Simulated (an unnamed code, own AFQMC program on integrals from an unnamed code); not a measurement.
# CH₅BrClOSi₂ (doublet): quantum Monte Carlo beside coupled cluster as a fragment species, def2-SVP

Aim: compute CH₅BrClOSi₂ (doublet) with auxiliary-field quantum Monte Carlo on the same integrals as coupled cluster, and set the energies side by side.

Method: def2-SVP, frozen cores; program: unnamed code, Gaussian basis, and an in-house AFQMC program on its integrals; all values are calculated.

The runs, in order: PBE (unrestricted); CCSD(T) on UHF; r2SCAN (unrestricted); PBE0 (unrestricted); B3LYP (unrestricted); CCSD(T) on UHF; MP2 on UHF; PBE (unrestricted); r2SCAN (unrestricted); PBE0 (unrestricted); B3LYP (unrestricted); wB97M-V (unrestricted); wB97M-V (unrestricted); B2PLYP (unrestricted); B2PLYP (unrestricted); Phaseless AFQMC, CISD trial on UHF.

34 further runs of the same task are left out: 3 that didn't finish, 31 set aside as unsound or not needed.

## (1) What is computed

The geometry is a PBE0/def2-SVP stationary point (not a proven minimum). No spin-orbit coupling is included. The filled d shell of Br may be among the frozen orbitals whatever the setting's name suggests; the logs give the count.

11 atoms, charge 0, spin multiplicity 2.

Atoms are counted from 1 here; the program's logs count them from 0.

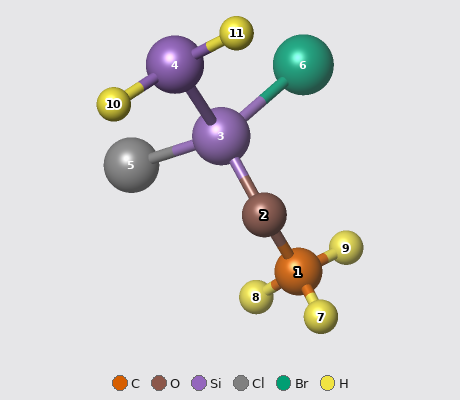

The structure; carbon orange, oxygen brown, silicon purple, chlorine grey, bromine teal, hydrogen yellow; atoms are numbered from 1 in the order of the file.

## (2) PBE (unrestricted)

The input, in.yaml:

```yaml
crystal:
  periodic: [false, false, false]
  atoms:
    - {symbol: C, position_ang: [-1.538699, -1.527337, 0.944952]}
    - {symbol: O, position_ang: [-0.663173, -0.902339, 0.034678]}
    - {symbol: Si, position_ang: [0.226827, 0.456394, 0.278556]}
    - {symbol: Si, position_ang: [1.506501, 1.015992, -1.568236]}
    - {symbol: Cl, position_ang: [1.466848, 0.163968, 1.912908]}
    - {symbol: Br, position_ang: [-1.136511, 2.156919, 0.763025]}
    - {symbol: H, position_ang: [-1.953193, -2.423523, 0.462324]}
    - {symbol: H, position_ang: [-1.008848, -1.831652, 1.863009]}
    - {symbol: H, position_ang: [-2.370699, -0.857872, 1.221529]}
    - {symbol: H, position_ang: [2.548143, -0.000056, -1.903765]}
    - {symbol: H, position_ang: [0.692104, 1.402907, -2.757980]}
basis:
  gaussian: {orbitals: def2-SVP}
magnetization: {spin_polarized: true, initial_magnetization: 1}
hamiltonian: {xc: {name: PBE}}
output: {orbitals: {seedname: orbitals}}
```

Run with:

```bash
> dft run in.yaml --threads 1 --pin off --events-out ev --progress --plain --max-ram 5632MiB --backend cpu
```

What it wrote:

```text
Functional definition: PBE
  name "PBE"
  cite "Perdew, Burke & Ernzerhof, Phys. Rev. Lett. 77, 3865 (1996) doi:10.1103/PhysRevLett.77.3865"
  parent pbe
  parameter kappa = 0.804
  parameter beta = 0.06672455060314922
  exchange = pbe_x(kappa = kappa, mu = beta*pi^2/3)
  correlation = pbe_c(beta = beta)
1523 factors; their error is unknown
mean field evaluation 1: about -101438.5548 eV, gradient 3.8e1 eV
mean field evaluation 2: about -101380.0372 eV, gradient 1.1e2 eV
mean field evaluation 4: about -101444.5883 eV, gradient 8.5e0 eV
mean field evaluation 8: about -101444.8900 eV, gradient 2.5e-1 eV
mean field evaluation 16: about -101444.7502 eV, gradient 4.4e-4 eV
mean field -101444.75022167 eV, -3728.0258089251 hartree, gradient 4.4e-5 eV, S^2 0.753135; 0 other end points of the search recorded, 0 dependent functions left out
reference -101444.75026151 eV, -3728.0258103889 hartree; 50, 49 occupied and 89, 90 virtual orbitals, 1523 factors
Total energy: -101444.75026151 eV, -3728.0258103889 hartree
```

Wall time 7 s (1 thread of AMD EPYC 7R13 (Zen 3), shared host); peak memory 3.7 GiB.

From the report: ⟨S²⟩ of the determinant 0.753 (pure doublet: 0.75).

## (3) CCSD(T) on UHF

Edit in.yaml of step 2 so:

```diff
@@ -17,3 +17,2 @@
 magnetization: {spin_polarized: true, initial_magnetization: 1}
-hamiltonian: {xc: {name: PBE}}
-output: {orbitals: {seedname: orbitals}}
+correlation: {method: ccsd_t, electrons: outside_noble_gas, hamiltonian_folder: ham}
```

Run with:

```bash
> dft run in.yaml --threads 1 --pin off --events-out ev --progress --plain --max-ram 16896MiB --backend cuda --devices 0, --max-vram 18GiB
```

What it wrote (excerpt; [...] marks lines left out):

```text
Functional definition: HF
  name "HF"
  cite "Fock, Z. Phys. 61, 126 (1930) doi:10.1007/BF01340294"
  parent pbe
[...]
1330 factors; integrals over basis functions are off by at most 1.1e-3 eV
[...]
mean field -101356.81208200 eV, -3724.7941418987 hartree, gradient 3.8e-6 eV, S^2 0.757497; 0 other end points of the search recorded, 0 dependent functions left out
31 core orbitals not correlated: weight in the atoms' cores, before any rotation towards them, 1.000 or more for the frozen orbitals, at most 0.000 for the correlated occupied ones
reference -101356.81208200 eV, -3724.7941418987 hartree; 19, 18 occupied and 89, 90 virtual orbitals, 1330 factors
second order -20.31125741 eV of doubles, -0.00000000 eV of singles
cycle   1  -21.40940474 eV  change    -1.1e0 eV  update   1.1e-1
[...]
cycle  10  -22.07317419 eV  change    3.1e-5 eV  update   2.8e-5
perturbative correction -0.58179974 eV, -0.0213807461 hartree
Total energy: -101379.46705592 eV, -3725.6266968344 hartree
```

Wall time 14 s (1 × NVIDIA H100 80GB HBM3 with 1 thread of AMD EPYC 7R13 (Zen 3), shared host); peak host memory 3.7 GiB.

From the report: ⟨S²⟩ of the determinant 0.757 (pure doublet: 0.75); correlation -22.6550 eV; T1 0.012; largest double amplitude 0.03.

This run also writes the integrals to the folder ham.

## (4) r2SCAN (unrestricted)

Edit in.yaml of step 3 so:

```diff
@@ -17,2 +17,2 @@
 magnetization: {spin_polarized: true, initial_magnetization: 1}
-correlation: {method: ccsd_t, electrons: outside_noble_gas, hamiltonian_folder: ham}
+hamiltonian: {xc: {name: r2SCAN}}
```

Run with:

```bash
> dft run in.yaml --threads 1 --pin off --events-out ev --progress --plain --max-ram 5632MiB --backend cpu
```

What it wrote:

```text
Functional definition: r2SCAN
  name "r2SCAN"
  cite "Furness, Kaplan, Ning, Perdew & Sun, J. Phys. Chem. Lett. 11, 8208 (2020) doi:10.1021/acs.jpclett.0c02405"
  cite "Furness, Kaplan, Ning, Perdew & Sun, J. Phys. Chem. Lett. 11, 9248 (2020) doi:10.1021/acs.jpclett.0c03077"
  parent r2scan
  parameter k0 = 0.174
  parameter k1 = 0.065
  parameter a1 = 4.9479
  exchange = r2scan_x(k0 = k0, k1 = k1, a1 = a1)
  correlation = r2scan_c
1523 factors; their error is unknown
mean field evaluation 1: about -101463.4713 eV, gradient 3.4e1 eV
mean field evaluation 2: about -101426.3105 eV, gradient 9.0e1 eV
mean field evaluation 4: about -101468.3916 eV, gradient 5.3e0 eV
mean field evaluation 8: about -101468.5275 eV, gradient 2.1e-1 eV
mean field evaluation 16: about -101468.3870 eV, gradient 7.6e-4 eV
mean field -101468.38699789 eV, -3728.8944444294 hartree, gradient 3.8e-5 eV, S^2 0.755840; 0 other end points of the search recorded, 0 dependent functions left out
reference -101468.38700991 eV, -3728.8944448711 hartree; 50, 49 occupied and 89, 90 virtual orbitals, 1523 factors
Total energy: -101468.38700991 eV, -3728.8944448711 hartree
```

Wall time 16 s (1 thread of AMD EPYC 7R13 (Zen 3), shared host); peak memory 3.7 GiB.

From the report: ⟨S²⟩ of the determinant 0.756 (pure doublet: 0.75).

## (5) PBE0 (unrestricted)

Edit in.yaml of step 4 so:

```diff
@@ -17,2 +17,3 @@
 magnetization: {spin_polarized: true, initial_magnetization: 1}
-hamiltonian: {xc: {name: r2SCAN}}
+hamiltonian: {xc: {name: PBE0}}
+output: {orbitals: {seedname: orbitals}}
```

Launched as before.

What it wrote:

```text
Functional definition: PBE0
  name "PBE0"
  cite "Adamo & Barone, J. Chem. Phys. 110, 6158 (1999) doi:10.1063/1.478522"
  cite "Perdew, Burke & Ernzerhof, Phys. Rev. Lett. 77, 3865 (1996) doi:10.1103/PhysRevLett.77.3865"
  parent pbe
  parameter a = 0.25
  parameter kappa = 0.804
  parameter beta = 0.06672455060314922
  exchange = (1 - a)*pbe_x(kappa = kappa, mu = beta*pi^2/3) + a*exact_x
  correlation = pbe_c(beta = beta)
1330 factors; integrals over basis functions are off by at most 1.1e-3 eV
mean field evaluation 1: about -101446.0961 eV, gradient 3.0e1 eV
mean field evaluation 2: about -101439.2419 eV, gradient 5.2e1 eV
mean field evaluation 4: about -101449.9733 eV, gradient 2.3e0 eV
mean field evaluation 8: about -101450.0630 eV, gradient 1.4e-1 eV
mean field evaluation 16: about -101450.0632 eV, gradient 1.6e-4 eV
mean field -101450.06318954 eV, -3728.2210568929 hartree, gradient 3.2e-5 eV, S^2 0.753673; 0 other end points of the search recorded, 0 dependent functions left out
reference -101450.06322014 eV, -3728.2210580177 hartree; 50, 49 occupied and 89, 90 virtual orbitals, 1330 factors
Total energy: -101450.06322014 eV, -3728.2210580177 hartree
```

Wall time 11 s (1 thread of AMD EPYC 7R13 (Zen 3), shared host); peak memory 3.7 GiB.

From the report: ⟨S²⟩ of the determinant 0.754 (pure doublet: 0.75).

## (6) B3LYP (unrestricted)

Edit in.yaml of step 5 so:

```diff
@@ -17,3 +17,2 @@
 magnetization: {spin_polarized: true, initial_magnetization: 1}
-hamiltonian: {xc: {name: PBE0}}
-output: {orbitals: {seedname: orbitals}}
+hamiltonian: {xc: {name: B3LYP}}
```

The command is unchanged.

What it wrote (excerpt; [...] marks lines left out):

```text
Functional definition: B3LYP
  name "B3LYP"
  cite "Stephens, Devlin, Chabalowski & Frisch, J. Phys. Chem. 98, 11623 (1994) doi:10.1021/j100096a001"
  cite "Becke, Phys. Rev. A 38, 3098 (1988) doi:10.1103/PhysRevA.38.3098"
  cite "Lee, Yang & Parr, Phys. Rev. B 37, 785 (1988) doi:10.1103/PhysRevB.37.785"
  cite "Vosko, Wilk & Nusair, Can. J. Phys. 58, 1200 (1980) doi:10.1139/p80-159"
[...]
1330 factors; integrals over basis functions are off by at most 1.1e-3 eV
[...]
mean field -101474.36407216 eV, -3729.1140978574 hartree, gradient 1.8e-5 eV, S^2 0.752404; 0 other end points of the search recorded, 0 dependent functions left out
reference -101474.36436996 eV, -3729.1141088016 hartree; 50, 49 occupied and 89, 90 virtual orbitals, 1330 factors
Total energy: -101474.36436996 eV, -3729.1141088016 hartree
```

Run time: 10 s. Hardware: 1 thread of AMD EPYC 7R13 (Zen 3), shared host; peak memory 3.7 GiB.

From the report: ⟨S²⟩ of the determinant 0.752 (pure doublet: 0.75).

## (7) CCSD(T) on UHF

Edit in.yaml of step 6 so:

```diff
@@ -15,4 +15,4 @@
 basis:
-  gaussian: {orbitals: def2-SVP}
+  gaussian: {orbitals: def2-TZVPP}
 magnetization: {spin_polarized: true, initial_magnetization: 1}
-hamiltonian: {xc: {name: B3LYP}}
+correlation: {method: ccsd_t, electrons: outside_noble_gas}
```

Run with:

```bash
> dft run in.yaml --threads 1 --pin off --events-out ev --progress --plain --max-ram 16896MiB --backend cuda --devices 0, --max-vram 18GiB
```

What it wrote (excerpt; [...] marks lines left out):

```text
Functional definition: HF
  name "HF"
  cite "Fock, Z. Phys. 61, 126 (1930) doi:10.1007/BF01340294"
  parent pbe
[...]
1843 factors; integrals over basis functions are off by at most 1.1e-3 eV
[...]
mean field -101379.20624115 eV, -3725.6171120681 hartree, gradient 3.2e-6 eV, S^2 0.759068; 0 other end points of the search recorded, 0 dependent functions left out
31 core orbitals not correlated: weight in the atoms' cores, before any rotation towards them, 1.000 or more for the frozen orbitals, at most 0.000 for the correlated occupied ones
reference -101379.20624115 eV, -3725.6171120681 hartree; 19, 18 occupied and 256, 257 virtual orbitals, 1843 factors
second order -26.50413135 eV of doubles, -0.00000000 eV of singles
cycle   1  -27.47918404 eV  change   -9.8e-1 eV  update   1.2e-1
[...]
cycle  11  -28.29315537 eV  change   -1.4e-5 eV  update   2.0e-5
perturbative correction -1.17049905 eV, -0.0430150465 hartree
Total energy: -101408.66989557 eV, -3726.6998813969 hartree
```

It took 31 s on 1 × NVIDIA H100 80GB HBM3 with 1 thread of AMD EPYC 7R13 (Zen 3), shared host; peak host memory 3.7 GiB.

From the report: ⟨S²⟩ of the determinant 0.759 (pure doublet: 0.75); correlation -29.4637 eV; T1 0.013; largest double amplitude 0.02.

## (8) MP2 on UHF

Edit in.yaml of step 7 so:

```diff
@@ -15,4 +15,4 @@
 basis:
-  gaussian: {orbitals: def2-TZVPP}
+  gaussian: {orbitals: "def2-QZVPP.json"}
 magnetization: {spin_polarized: true, initial_magnetization: 1}
-correlation: {method: ccsd_t, electrons: outside_noble_gas}
+correlation: {method: mp2, electrons: outside_noble_gas}
```

Same command.

What it wrote:

```text
Functional definition: HF
  name "HF"
  cite "Fock, Z. Phys. 61, 126 (1930) doi:10.1007/BF01340294"
  parent pbe
  exchange = exact_x
  correlation = 0
3410 factors; integrals over basis functions are off by at most 7.6e-4 eV
mean field evaluation 1: about -101377.7200 eV, gradient 2.6e1 eV
mean field evaluation 2: about -101377.7276 eV, gradient 2.6e1 eV
mean field evaluation 4: about -101381.4003 eV, gradient 3.5e0 eV
mean field evaluation 8: about -101381.5217 eV, gradient 4.3e-1 eV
mean field -101381.52549626 eV, -3725.7023431214 hartree, gradient 3.6e-6 eV, S^2 0.759250; 0 other end points of the search recorded, 0 dependent functions left out
31 core orbitals not correlated: weight in the atoms' cores, before any rotation towards them, 1.000 or more for the frozen orbitals, at most 0.000 for the correlated occupied ones
reference -101381.52549626 eV, -3725.7023431214 hartree; 19, 18 occupied and 513, 514 virtual orbitals, 3410 factors
second order -28.83890989 eV of doubles, -0.00000000 eV of singles
Total energy: -101410.36440615 eV, -3726.7621535123 hartree
```

Run time: 11 s. Hardware: 1 × NVIDIA H100 80GB HBM3 with 1 thread of AMD EPYC 7R13 (Zen 3), shared host; peak host memory 3.7 GiB.

From the report: ⟨S²⟩ of the determinant 0.759 (pure doublet: 0.75).

## (9) PBE (unrestricted)

Edit in.yaml of step 8 so:

```diff
@@ -15,4 +15,5 @@
 basis:
-  gaussian: {orbitals: "def2-QZVPP.json"}
+  gaussian: {orbitals: def2-TZVP}
 magnetization: {spin_polarized: true, initial_magnetization: 1}
-correlation: {method: mp2, electrons: outside_noble_gas}
+hamiltonian: {xc: {name: PBE}}
+output: {orbitals: {seedname: orbitals}}
```

The command is unchanged.

What it wrote:

```text
Functional definition: PBE
  name "PBE"
  cite "Perdew, Burke & Ernzerhof, Phys. Rev. Lett. 77, 3865 (1996) doi:10.1103/PhysRevLett.77.3865"
  parent pbe
  parameter kappa = 0.804
  parameter beta = 0.06672455060314922
  exchange = pbe_x(kappa = kappa, mu = beta*pi^2/3)
  correlation = pbe_c(beta = beta)
1687 factors; their error is unknown
mean field evaluation 1: about -101458.4435 eV, gradient 4.6e1 eV
mean field evaluation 2: about -101376.7887 eV, gradient 1.3e2 eV
mean field evaluation 4: about -101466.6162 eV, gradient 1.1e1 eV
mean field evaluation 8: about -101467.0719 eV, gradient 2.6e-1 eV
mean field evaluation 16: about -101467.0245 eV, gradient 2.8e-3 eV
mean field -101467.02452764 eV, -3728.8443745713 hartree, gradient 2.2e-5 eV, S^2 0.753806; 0 other end points of the search recorded, 0 dependent functions left out
reference -101467.02457858 eV, -3728.8443764435 hartree; 50, 49 occupied and 201, 202 virtual orbitals, 1687 factors
Total energy: -101467.02457858 eV, -3728.8443764435 hartree
```

Run time: 4.1 s. Hardware: 1 × NVIDIA H100 80GB HBM3 with 1 thread of AMD EPYC 7R13 (Zen 3), shared host; peak host memory 3.7 GiB.

From the report: ⟨S²⟩ of the determinant 0.754 (pure doublet: 0.75).

## (10) r2SCAN (unrestricted)

Edit in.yaml of step 9 so:

```diff
@@ -17,3 +17,2 @@
 magnetization: {spin_polarized: true, initial_magnetization: 1}
-hamiltonian: {xc: {name: PBE}}
-output: {orbitals: {seedname: orbitals}}
+hamiltonian: {xc: {name: r2SCAN}}
```

The command is unchanged.

What it wrote:

```text
Functional definition: r2SCAN
  name "r2SCAN"
  cite "Furness, Kaplan, Ning, Perdew & Sun, J. Phys. Chem. Lett. 11, 8208 (2020) doi:10.1021/acs.jpclett.0c02405"
  cite "Furness, Kaplan, Ning, Perdew & Sun, J. Phys. Chem. Lett. 11, 9248 (2020) doi:10.1021/acs.jpclett.0c03077"
  parent r2scan
  parameter k0 = 0.174
  parameter k1 = 0.065
  parameter a1 = 4.9479
  exchange = r2scan_x(k0 = k0, k1 = k1, a1 = a1)
  correlation = r2scan_c
1687 factors; their error is unknown
mean field evaluation 1: about -101483.4395 eV, gradient 4.1e1 eV
mean field evaluation 2: about -101433.2099 eV, gradient 1.1e2 eV
mean field evaluation 4: about -101490.1871 eV, gradient 6.7e0 eV
mean field evaluation 8: about -101490.3737 eV, gradient 3.1e-1 eV
mean field evaluation 16: about -101490.3260 eV, gradient 2.9e-3 eV
mean field -101490.32599181 eV, -3729.7006875851 hartree, gradient 3.7e-5 eV, S^2 0.757121; 0 other end points of the search recorded, 0 dependent functions left out
reference -101490.32600879 eV, -3729.7006882092 hartree; 50, 49 occupied and 201, 202 virtual orbitals, 1687 factors
Total energy: -101490.32600879 eV, -3729.7006882092 hartree
```

Run time: 6.5 s. Hardware: 1 × NVIDIA H100 80GB HBM3 with 1 thread of AMD EPYC 7R13 (Zen 3), shared host; peak host memory 3.7 GiB.

From the report: ⟨S²⟩ of the determinant 0.757 (pure doublet: 0.75).

## (11) PBE0 (unrestricted)

Edit in.yaml of step 10 so:

```diff
@@ -17,2 +17,3 @@
 magnetization: {spin_polarized: true, initial_magnetization: 1}
-hamiltonian: {xc: {name: r2SCAN}}
+hamiltonian: {xc: {name: PBE0}}
+output: {orbitals: {seedname: orbitals}}
```

The command is unchanged.

What it wrote:

```text
Functional definition: PBE0
  name "PBE0"
  cite "Adamo & Barone, J. Chem. Phys. 110, 6158 (1999) doi:10.1063/1.478522"
  cite "Perdew, Burke & Ernzerhof, Phys. Rev. Lett. 77, 3865 (1996) doi:10.1103/PhysRevLett.77.3865"
  parent pbe
  parameter a = 0.25
  parameter kappa = 0.804
  parameter beta = 0.06672455060314922
  exchange = (1 - a)*pbe_x(kappa = kappa, mu = beta*pi^2/3) + a*exact_x
  correlation = pbe_c(beta = beta)
1768 factors; their error is unknown
mean field evaluation 1: about -101466.4495 eV, gradient 3.6e1 eV
mean field evaluation 2: about -101455.6135 eV, gradient 6.4e1 eV
mean field evaluation 4: about -101471.6224 eV, gradient 3.2e0 eV
mean field evaluation 8: about -101471.6636 eV, gradient 6.9e-2 eV
mean field evaluation 16: about -101472.1987 eV, gradient 4.1e-4 eV
mean field -101472.19865673 eV, -3729.0345203082 hartree, gradient 7.4e-5 eV, S^2 0.754489; 0 other end points of the search recorded, 0 dependent functions left out
reference -101472.19869472 eV, -3729.0345217042 hartree; 50, 49 occupied and 201, 202 virtual orbitals, 1768 factors
Total energy: -101472.19869472 eV, -3729.0345217042 hartree
```

It took 9.5 s on 1 × NVIDIA H100 80GB HBM3 with 1 thread of AMD EPYC 7R13 (Zen 3), shared host; peak host memory 3.7 GiB.

From the report: ⟨S²⟩ of the determinant 0.754 (pure doublet: 0.75).

## (12) B3LYP (unrestricted)

Edit in.yaml of step 11 so:

```diff
@@ -17,3 +17,2 @@
 magnetization: {spin_polarized: true, initial_magnetization: 1}
-hamiltonian: {xc: {name: PBE0}}
-output: {orbitals: {seedname: orbitals}}
+hamiltonian: {xc: {name: B3LYP}}
```

Same command.

What it wrote (excerpt; [...] marks lines left out):

```text
Functional definition: B3LYP
  name "B3LYP"
  cite "Stephens, Devlin, Chabalowski & Frisch, J. Phys. Chem. 98, 11623 (1994) doi:10.1021/j100096a001"
  cite "Becke, Phys. Rev. A 38, 3098 (1988) doi:10.1103/PhysRevA.38.3098"
  cite "Lee, Yang & Parr, Phys. Rev. B 37, 785 (1988) doi:10.1103/PhysRevB.37.785"
  cite "Vosko, Wilk & Nusair, Can. J. Phys. 58, 1200 (1980) doi:10.1139/p80-159"
[...]
1749 factors; their error is unknown
[...]
mean field -101496.74301698 eV, -3729.9365089105 hartree, gradient 4.5e-5 eV, S^2 0.752947; 0 other end points of the search recorded, 0 dependent functions left out
reference -101496.74334460 eV, -3729.9365209503 hartree; 50, 49 occupied and 201, 202 virtual orbitals, 1749 factors
Total energy: -101496.74334460 eV, -3729.9365209503 hartree
```

Run time: 7 s. Hardware: 1 × NVIDIA H100 80GB HBM3 with 1 thread of AMD EPYC 7R13 (Zen 3), shared host; peak host memory 3.7 GiB.

From the report: ⟨S²⟩ of the determinant 0.753 (pure doublet: 0.75).

## (13) wB97M-V (unrestricted)

Edit in.yaml of step 12 so:

```diff
@@ -15,4 +15,5 @@
 basis:
-  gaussian: {orbitals: def2-TZVP}
+  gaussian: {orbitals: def2-SVP}
 magnetization: {spin_polarized: true, initial_magnetization: 1}
-hamiltonian: {xc: {name: B3LYP}}
+hamiltonian: {xc: {name: wB97M-V}}
+output: {orbitals: {seedname: orbitals}}
```

Run with:

```bash
> dft run in.yaml --threads 1 --pin off --events-out ev --progress --plain --max-ram 5632MiB --backend cpu
```

What it wrote (excerpt; [...] marks lines left out):

```text
Functional definition: wB97M-V
  name "wB97M-V"
  cite "Mardirossian & Head-Gordon, J. Chem. Phys. 144, 214110 (2016) doi:10.1063/1.4952647"
  cite "Becke, J. Chem. Phys. 107, 8554 (1997) doi:10.1063/1.475007"
  cite "Vydrov & Van Voorhis, J. Chem. Phys. 133, 244103 (2010) doi:10.1063/1.3521275"
  # Of w^i u^j: cxij and so on, Table III.
[...]
  gx(w, u) = 1 - cx + cx01*u + cx10*w
  gss(w, u) = css00 + css04*u^4 + css10*w + css20*w^2 + css43*w^4*u^3
  gos(w, u) = cos00 + cos10*w + (cos20 + cos21*u)*w^2 + (cos60 + cos61*u)*w^6
[...]
      + integral(e_c_pw_mod_opposite_spin*gos(b97_w_opposite, b97_u_opposite)) + vv10(b, c)
1330 factors; integrals over basis functions are off by at most 1.1e-3 eV
372 factors; integrals over basis functions are off by at most 7.5e-6 eV
[...]
mean field -101465.44977787 eV, -3728.7865035847 hartree, gradient 1.8e-5 eV, S^2 0.751443; 0 other end points of the search recorded, 0 dependent functions left out
reference -101465.44982328 eV, -3728.7865052534 hartree; 50, 49 occupied and 89, 90 virtual orbitals, 1330 factors
Total energy: -101465.44982328 eV, -3728.7865052534 hartree
```

Wall time 41 s (1 thread of AMD EPYC 7R13 (Zen 3), shared host); peak memory 3.7 GiB.

From the report: ⟨S²⟩ of the determinant 0.751 (pure doublet: 0.75).

(Part 1 of 2 ends here.)
